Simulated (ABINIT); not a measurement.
# PtS seen along its three axes

PtS, tetragonal, space group P4₂/mmc (No. 131), a = 3.452 Å and c = 6.059 Å. The picture shows the structure after relaxing cell and atoms with LDA in ABINIT.

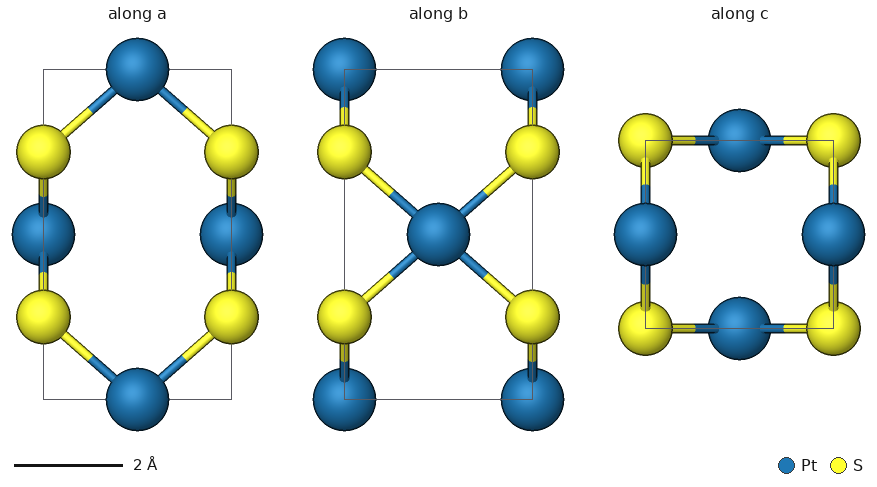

Down c the outline of the cell is a square, 3.45 Å on a side. The other two views show the cell's height c = 6.06 Å.

Atoms that lie behind one another merge in such a view: the 14 balls drawn show at 8 places down a, 9 places down b and 8 places down c.

The run (ABINIT, relax cell and atoms, LDA, PtS, 4 atoms, k-mesh 6×6×4, cutoff 544.2 eV) took 76 s on 4 MPI ranks of Intel Xeon 6975P-C (Granite Rapids), shared host.
